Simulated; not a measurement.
# Counting the atoms in a cell of LuPt₃

LuPt₃ in the cubic space group Pm3̄m, a = 4.023 Å. Cell and atoms were relaxed with PBEsol.

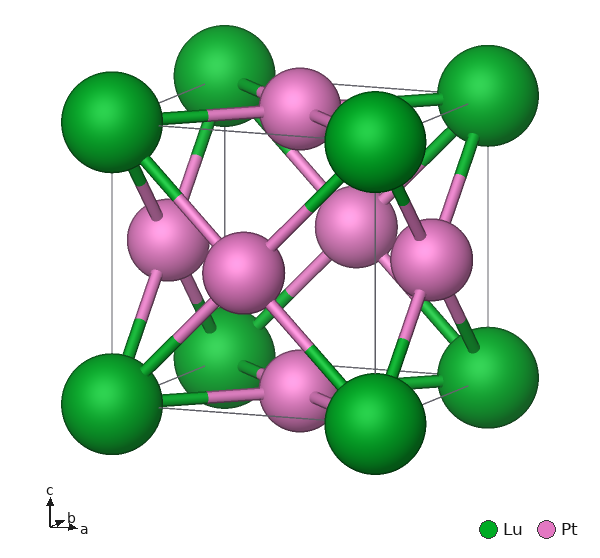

The picture shows more atoms than one cell owns: a corner is shared by eight cells, an edge by four and a face by two. That gives:

```
element        place  drawn  share of each  atoms
     Lu  at a corner      8            1/8      1
     Pt    on a face      6            1/2      3
```

So the cell holds 1 Lu and 3 Pt, which is one formula unit of LuPt₃.

Its volume is 65.12 Å³ and the atoms in it weigh 760.22 u, so the density is 760.22 × 1.6605 / 65.12 = 19.38 g/cm³.

The structure is taken as given: this run doesn't tell whether it is the form that the compound takes at room conditions.

Measured cost: 32 s on 4 threads of Arm Neoverse N1, shared host (cell relaxation, PBEsol, LuPt3, 4 atoms, k-mesh 10×10×10, cutoff 420 eV).
